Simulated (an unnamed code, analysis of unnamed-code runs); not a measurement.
# H_i (bond centre, by O) in Na2WO4 (Fd-3m), charge 0, part 2 of 2

Wanted: the geometry of H_i (bond centre, by O) at charge 0 in Na2WO4 (Fd-3m), and the states that it brings. We take a cell of 56 host atoms with 1 H put in.

unnamed code; plane-wave PAW DFT, PBEsol; relaxation and single points of a defect supercell.

So far: The structure; Geometry, PBEsol.

## 2. Geometry, PBEsol (continued)

Level of this step: plane-wave PAW DFT, PBEsol; relaxation of all atoms of a defect supercell (unnamed code).

The steps of the relaxation:

| step | energy less that of the first step (eV) | largest force component (eV/Å) |
| --- | --- | --- |
| 1 | 0.0000 | 59.5077 |
| 2 | -16.8752 | 11.3731 |
| 3 | -20.4737 | 5.4044 |
| 4 | -21.8901 | 1.8066 |
| 5 | -22.1444 | 1.5300 |
| 6 | -22.3645 | 1.6844 |
| 7 | -22.5841 | 2.2877 |
| 8 | -22.8838 | 2.6716 |
| 9 | -23.0458 | 2.1769 |
| 10 | -23.4515 | 2.4625 |
| 11 | -23.6261 | 1.6970 |
| 12 | -23.8275 | 1.2247 |
| 13 | -23.8015 | 1.5116 |
| 14 | -23.9217 | 0.2063 |
| 15 | -23.9255 | 0.0945 |
| 16 | -23.9264 | 0.0433 |
| 17 | -23.9266 | 0.0159 |
| 18 | -23.9267 | 0.0072 |

Relaxation step 13 was tried and not accepted.

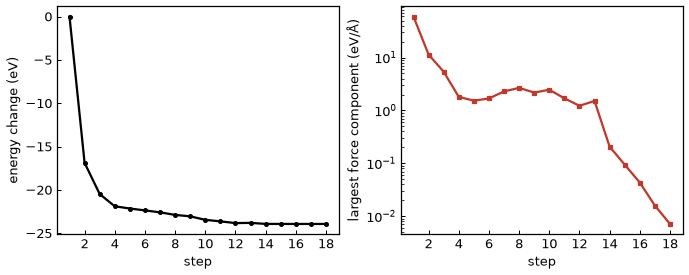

Energy and largest force along the relaxation.

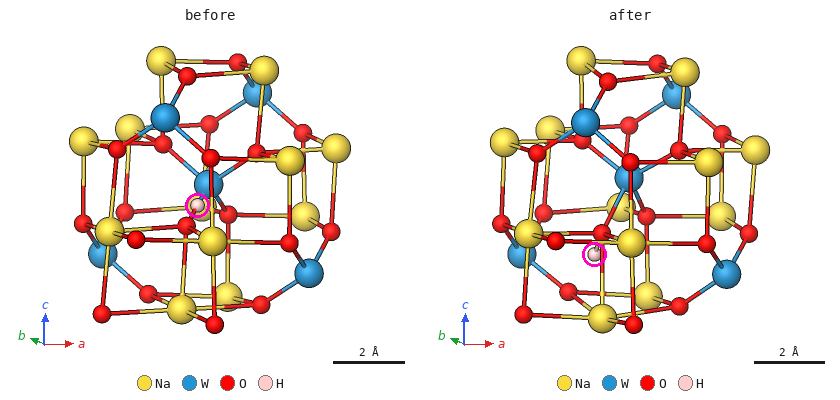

Before and after: the atoms that start within 5 Å of the centre. H57, which moves most, is ringed if it is among them.

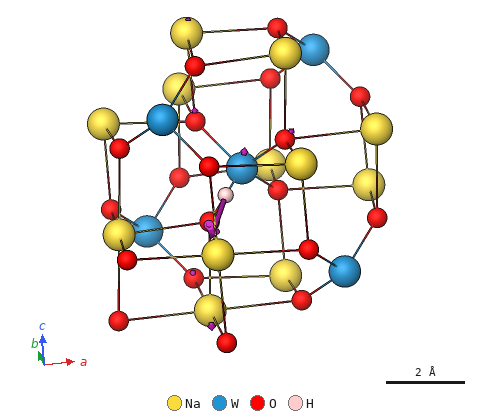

Displacements in the relaxation from the typed sites near the centre, scaled; the longest in the cell stands for 1.58 Å.

The atoms that moved most (Å, from the sites as typed, ahead of the random displacement):

| atom | dx | dy | dz | length |
| --- | --- | --- | --- | --- |
| H57 | -0.431 | 0.512 | -1.430 | 1.579 |
| O53 | 0.014 | 0.319 | -0.203 | 0.379 |
| Na9 | -0.012 | -0.190 | -0.207 | 0.282 |
| W24 | 0.051 | 0.031 | 0.253 | 0.260 |
| O42 | 0.002 | 0.030 | 0.188 | 0.190 |
| O47 | 0.124 | 0.006 | 0.142 | 0.188 |
| O26 | -0.017 | -0.081 | 0.112 | 0.140 |
| Na6 | 0.016 | 0.002 | 0.102 | 0.103 |

The largest force component ends at 0.0072 eV/Å, within the tolerance of 0.01 eV/Å. The energy fell by 23.93 eV, counted from the randomly displaced start.

Neighbours of H57 at the end:

| atom | distance (Å) |
| --- | --- |
| O53 | 1.006 |
| O26 | 1.740 |
| Na9 | 2.141 |
| O52 | 2.360 |
| W24 | 2.420 |
| W18 | 2.677 |
| Na16 | 2.771 |
| O34 | 2.833 |
| Na1 | 2.838 |
| O31 | 2.869 |

## 3. Single point

This run also reports how far each state near the gap is spread, and the spin density at the nuclei.

The input, q0_M1.point/input.yaml:

```yaml
crystal:
  checkpoint: "../q0_M1.relax_smeared.run"
  host: checkpoint
basis:
  ecutwfc: 420
  xc_grid: 2
hamiltonian:
  xc: pbesol
kpoints:
  mp_grid: { grid: [1, 1, 1] }
magnetization:
  spin_polarized: true
  initial_magnetization: 1
  spin_locking: { lock_magnetization: hard }
scf:
  occupations: { method: fermi_dirac, width: 0.01 }
  max_iter: 100
output:
  forces: true
  eigenvalues: true
  charged_corrections:
    epsilon: 2.87
    static_epsilon: 6.09
    defect_position: [0.442943, 0.442943, 0.442943]
  eigenstates: { localisation: true }
  populations: true
  efg: {}
  band_densities: [{ bands: [v1, v1] }, { bands: [c1, c1] }]
  write_density: true
  write_potential: true
  volumetric_format: npy
checkpoint:
  read: "../q0_M1.relax_smeared.run"
  write: "../q0_M1.point.run"
  compress: false
  write_wavefunctions: false
  write_every: 100000
```

Started as:

```console
dft run input.yaml --threads 4 --pin off --max-ram 7536MiB --backend cpu --events-out ev --progress --plain --runs-dir out
```

Numbers of over 12 decimals in the logs are rounded to 6 here.

What it wrote:

```text
[...]
crystal.checkpoint: the structure is that of <dir>, a `relax` run, at its step 18: its result, under pbesol at a charge of 0 e; 57 atoms read, 0 with a starting moment; crystal.structure_sha256 for this input is
W: output.efg is read without spin–orbit coupling, which moves field gradients at and beside such atoms by some per cent and up to a factor of two; PAW files take it under magnetization.noncollinear and magnetization.spin_orbit
[...]
Crystal: 57 atoms, lattice volume = 755.835 Å³
Basis set: ecut = 420 eV, 14771 PW (Γ), exchange–correlation on 128×128×128 points (8 copies of the dense FFT grid, shifted against one another)
Bands: 282, of which v1, the nominal top of the filled ones, is band 225 counted from 1 (224 counted from 0)
Symmetry: 1 space group operations
[...]
k-points: 1
[...]
Stability of the state it starts from, as read at its close in the collinear treatment: not read negative (Ritz values of 1 − χ₀K, real part plus size of imaginary part, from 1.0 to 1.2, by its mixing steps under no symmetry); [...]
Starting moments: Σ|m| = 1 μB on 57 of 57 sites; this step starts from the density that it was given
[...]
SCF iter   1: F=—  HF=-123666.842669 eV  |F-HF|=—  |Δ(HF+E_count)|=         —  Δρ=2.93e-7 (↑2.93e-7 ↓2.83e-7)  dr2=2.31e-9  dr2_m=1.59e-11  M=1.000 μB ∫|m|=1.100 μB  β_m=0.30  ethr=1.63e-12  ⟨swp⟩=4.5  Hψ=1426  notcnv=0
[...]
SCF iter   2: F=-123666.842669 eV  HF=-123666.842669 eV  |F-HF|=0.00e0  |Δ(HF+E_count)|=  2.04e-10  Δρ=1.15e-7 (↑1.15e-7 ↓9.91e-8)  dr2=3.44e-10  dr2_m=8.70e-12  M=1.000 μB ∫|m|=1.100 μB  ethr=1.00e-12  ⟨swp⟩=7.0  Hψ=2345  notcnv=0
SCF 1 converged in 2 iterations: F = -123666.842669 eV  dr2 = 3.44e-10
[...]
SCF converged after 2 iterations
[...]
Magnetization: 1.0000 μB (225.0000 up, 224.0000 down)
Absolute magnetization: 1.1024 μB (∫|ρ↑−ρ↓|, with the PAW one-centre terms)
[...]
Per-site moments (μB) at R_I (Å): [(0.000165603, 0.971313), (0.000149736, 0.979532), (0.000164195, 0.945628), [... 54 left out ...]
Free energy (F): -123666.842669 eV
[...]
Internal energy: -123666.842669 eV  (E = F + TS)
E sigma→0 (E₀):  -123666.842669 eV
Fermi energy:    8.566713 (↑ 8.793743, ↓ 6.766342) eV
[...]
--- Forces (eV/Å), atoms counted from 1 ---
  atom   1  Na    -0.00073472     0.00006492     0.00009620
  atom   2  Na    -0.00044454     0.00028256    -0.00038222
  [... 2 atoms left out ...]
  atom   5  Na    -0.00062884     0.00024025     0.00084801
  [... 3 atoms left out ...]
  atom   9  Na     0.00152422    -0.00038643     0.00141702
  [... 14 atoms left out ...]
  atom  24  W      0.00014241    -0.00185055     0.00384940
  [... 1 atom left out ...]
  atom  26  O      0.00422570    -0.00426927     0.00098920
  [... 15 atoms left out ...]
  atom  42  O     -0.00291367     0.00058675     0.00098713
  [... 4 atoms left out ...]
  atom  47  O      0.00236440     0.00100626    -0.00010998
  [... 4 atoms left out ...]
  atom  52  O      0.00714972     0.00105850    -0.00095413
  atom  53  O     -0.00220369     0.00444199    -0.00603778
  [... 3 atoms left out ...]
  atom  57  H     -0.00398564    -0.00101406    -0.00066881
  max |Σ_I F_I| component: 2.29e-4 eV/Å
--- PAW observables at the nuclei: V_zz in 10²¹ V/m², potentials from the cell's mean, atoms counted from 1 ---
  atom   1  Na V_zz =    +0.970817   η = 0.1098   by run symmetry: allowed
            electrostatic potential = -979.760983 V   contact ρ = 5875.996054 e/Å³   contact ρ_s (e/Å³): all electrons +0.015237, valence +0.014782
  [... 6 lines on atoms farther from the defect left out ...]
  atom   5  Na V_zz =    +1.122402   η = 0.4851   by run symmetry: allowed
[...]
atom   9  Na V_zz =    +0.709349   η = 0.7263   by run symmetry: allowed
[...]
atom  24  W  V_zz =   +30.123799   η = 0.7165   by run symmetry: allowed
[...]
atom  26  O  V_zz =    +2.093177   η = 0.9120   by run symmetry: allowed
[...]
atom  42  O  V_zz =    +2.498303   η = 0.7956   by run symmetry: allowed
[...]
atom  47  O  V_zz =    -1.944362   η = 0.5576   by run symmetry: allowed
[...]
atom  52  O  V_zz =    +3.320470   η = 0.7899   by run symmetry: allowed
[...]
atom  53  O  V_zz =    +8.558035   η = 0.8161   by run symmetry: allowed
[...]
atom  57  H  V_zz =    +2.889480   η = 0.1282   by run symmetry: allowed
[...]
--- Band table (eV) ---
[...]
--- Löwdin populations: 57 sites ---
  site symbol       q [e]    m [muB]
     0     Na      8.2695     0.0032
     1     Na      8.2655     0.0008
  [... 2 atoms left out ...]
     4     Na      8.2670     0.0057
  [... 3 atoms left out ...]
     8     Na      8.2604     0.0052
  [... 14 atoms left out ...]
    23      W     12.4717     0.6519
  [... 1 atom left out ...]
    25      O      6.7381     0.0038
  [... 15 atoms left out ...]
    41      O      6.7301    -0.0123
  [... 4 atoms left out ...]
    46      O      6.7432    -0.0009
  [... 4 atoms left out ...]
    51      O      6.7813     0.1318
    52      O      6.7498     0.0186
  [... 3 atoms left out ...]
    56      H      0.6733     0.0228
  spilling = 0.004626 (of n_electrons = 449.000000)
--- Band densities, each state counted as filled ---
  window                                       electrons  max residual (eV)  cut levels
  bands: [v1, v1]                    1.000000 + 1.000000             6.9e-6           0
  bands: [c1, c1]                    1.000000 + 1.000000             7.0e-6           0
```

Wall time 13 s (4 threads of Arm Neoverse V2, shared host); peak memory 1.4 GiB; 46 s of CPU time.

States next to the filling edge at the first k-point, on the run's own zero (eigenstates.tsv). The participation number counts the atoms that a state is spread over, of 57; bands count from 0.

| spin | band | energy (eV) | occupation | participation | largest share on | share |
| --- | --- | --- | --- | --- | --- | --- |
| down | 218 | 4.318 | 1.00 | 14.2 | O28 | 0.15 |
| down | 219 | 4.353 | 1.00 | 23.2 | O36 | 0.10 |
| down | 220 | 4.369 | 1.00 | 17.8 | O36 | 0.15 |
| down | 221 | 4.377 | 1.00 | 21.2 | O32 | 0.08 |
| down | 222 | 4.557 | 1.00 | 4.2 | O52 | 0.45 |
| down | 223 | 4.583 | 1.00 | 4.1 | O52 | 0.47 |
| down | 224 | 8.949 | 0.00 | 7.9 | W24 | 0.33 |
| down | 225 | 9.527 | 0.00 | 10.2 | W18 | 0.27 |
| down | 226 | 9.581 | 0.00 | 6.0 | W18 | 0.37 |
| down | 227 | 9.605 | 0.00 | 19.6 | W24 | 0.11 |
| down | 228 | 9.632 | 0.00 | 12.1 | W17 | 0.21 |
| up | 219 | 4.348 | 1.00 | 22.9 | O36 | 0.10 |
| up | 220 | 4.359 | 1.00 | 14.4 | O36 | 0.19 |
| up | 221 | 4.373 | 1.00 | 20.6 | O46 | 0.08 |
| up | 222 | 4.443 | 1.00 | 11.0 | O52 | 0.24 |
| up | 223 | 4.527 | 1.00 | 4.5 | O52 | 0.44 |
| up | 224 | 8.184 | 1.00 | 4.0 | W24 | 0.46 |
| up | 225 | 9.403 | 0.00 | 5.0 | W24 | 0.42 |
| up | 226 | 9.466 | 0.00 | 27.8 | W24 | 0.14 |
| up | 227 | 9.541 | 0.00 | 5.4 | W18 | 0.40 |
| up | 228 | 9.578 | 0.00 | 6.4 | W18 | 0.35 |
| up | 229 | 9.625 | 0.00 | 12.0 | W23 | 0.18 |

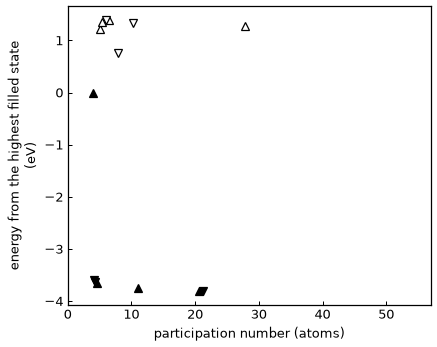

States next to the filling edge at the first k-point: energy against spread. Filled marks are occupied, open marks empty; triangles up and down are the spins.

Under PBEsol at the zone centre alone, the highest filled state is spin up, spread over 4 of 57 atoms, and the lowest empty one, 0.77 eV above it, is spin down, spread over 8 of 57 atoms.

Löwdin populations of the atoms near the centre, and their excess over far atoms of the same element, which can also hold differences between inequivalent host sites (the log counts sites from 0):

| atom | distance from the centre (Å) | electrons | excess |
| --- | --- | --- | --- |
| O53 | 0.89 | 6.750 | 0.017 |
| W24 | 1.11 | 12.472 | 0.199 |
| H57 | 1.58 | 0.673 | - |
| O52 | 2.17 | 6.781 | 0.048 |
| O42 | 2.41 | 6.730 | -0.003 |
| O47 | 2.43 | 6.743 | 0.010 |
| Na5 | 3.01 | 8.267 | -0.002 |
| Na1 | 3.04 | 8.270 | 0.001 |

The largest moments in the atoms' spheres: W24 0.21, O52 0.10, O42 -0.01, H57 0.01, O25 0.01, O53 0.01 μB.

Contact couplings A = (2/3) μ0 ge μB gN μN ρs / (2S h), for each element's most abundant magnetic isotope:

| atom | isotope | distance from the centre (Å) | contact spin density (e/Å³) | A (MHz) |
| --- | --- | --- | --- | --- |
| W24 | 183W | 1.11 | 15.7 | 437.6 |
| O53 | 17O | 0.89 | 1.18 | -105.7 |
| H57 | 1H | 1.58 | 0.0840 | 55.6 |
| Na16 | 23Na | 3.68 | 0.163 | 28.6 |
| O26 | 17O | 3.25 | 0.267 | -24.0 |
| O52 | 17O | 2.17 | 0.249 | -22.4 |
| Na9 | 23Na | 3.27 | 0.0987 | 17.3 |
| W17 | 183W | 3.68 | 0.556 | 15.5 |
| O25 | 17O | 3.37 | 0.142 | -12.7 |
| O29 | 17O | 3.35 | 0.129 | -11.6 |

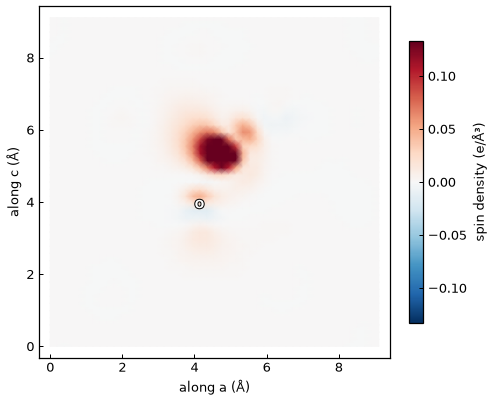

Spin density in the ac plane at fractional y = 0.443, through the centre, with atoms of O within 0.45 Å of it.

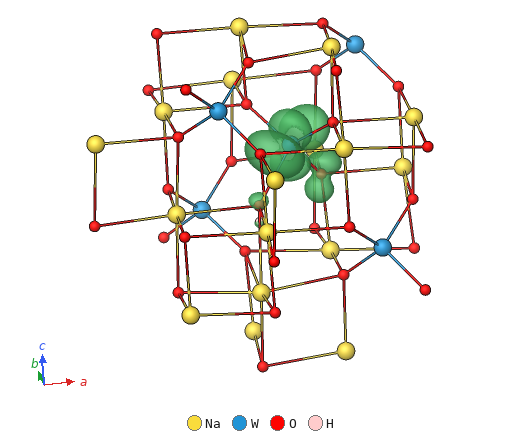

Surface of spin density = 0.045 e/Å³, which holds about 50 % of the integral of its size. Atoms within 5.5 Å of the centre are drawn.

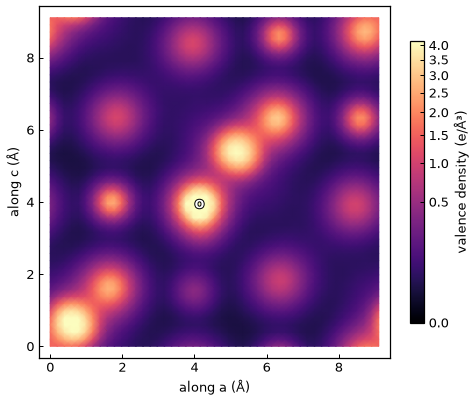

Valence density in the ac plane at fractional y = 0.443, through the centre, with atoms of O within 0.45 Å of it. It is the smooth field of the valence electrons, not physical close to the nuclei. The colour scale is stretched toward low values.

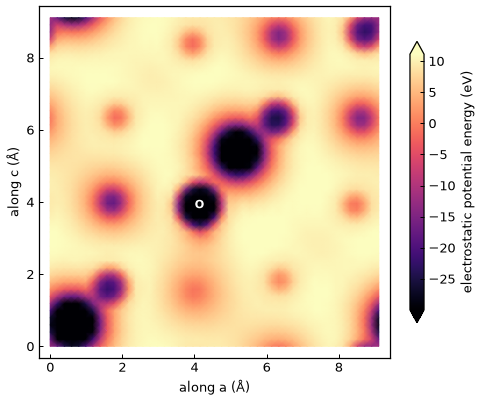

Electrostatic potential energy in the ac plane at fractional y = 0.443, through the centre, with atoms of O within 0.45 Å of it. With pseudopotentials it is smooth inside the atoms' cores, unlike the true potential.

From the caveats of place-levels on the PBEsol run of this state at the zone centre alone, each cut to its opening words:

- charge 0 (1 μB): its only k-point is the zone centre, where a defect's energies can be off by tenths of an eV or more
- charge 0 (1 μB): its displacements don't fall off away from the defect: farther atoms stand 0.032 Å off the host's places
- charge 0 (1 μB): flagged: stability check not made

## 4. What came out

* charge: 0
* total moment: 1.00 μB, locked in the input
* energy gained in the first finished relaxation of this state as set up: 23.93 eV, from the start as set up
* largest displacement from the places given at the start: 1.58 Å
* neighbours of H57: O 1.01, O 1.74, Na 2.14, O 2.36, W 2.42, W 2.68 Å
* highest filled state at the first k-point: spin up, spread over 4 of 57 atoms
* lowest empty state at the first k-point: 0.77 eV above it, spin down, spread over 8 of 57 atoms
* largest contact hyperfine coupling: 438 MHz (183W, W24)

In words: At charge 0 the cell relaxes by 23.93 eV from its start (a figure that depends in part on that start) in its first finished relaxation; after the last one (PBEsol) atoms stand up to 1.58 Å from the places given at the start; at the first k-point the highest filled state is spread over 4 of 57 atoms and the lowest empty one lies 0.77 eV above it. place-levels (PBEsol) holds charge 0 at 1 μB, and puts (+1/0) at 3.73 eV above the valence top, with a gap of 4.98 eV. The energy fell by 23.927 eV from the randomly displaced start; against the sites as typed, H57 ends farthest off, by 1.58 Å. H57 ends 1.58 Å from where it was put, so the defect's name tells the start alone. Keep in mind: sampling at the zone centre alone can move energies of charged and open-shell states by tenths of an eV or more in cells of this size; PBEsol makes the gap too small and tends to spread out bound carriers; spin–orbit coupling, which can matter with heavy atoms, is left out.

[Logs are printed without paths, hosts, clocks, repeated set-up lines and the standing remarks that a program may print on its own settings, such as how far it seeks lower states.]

[Hosts, paths, dates, database ids (printed as entryN), source tags and the programs' standing remarks are cut or masked in the printed files.]

[A defect's name tells the site on which it was built; relaxed atoms can leave that site.]

[For some hosts the program warned that the k-mesh of the response run may be too coarse for force constants and the static dielectric constant; such warnings are not shown here.]
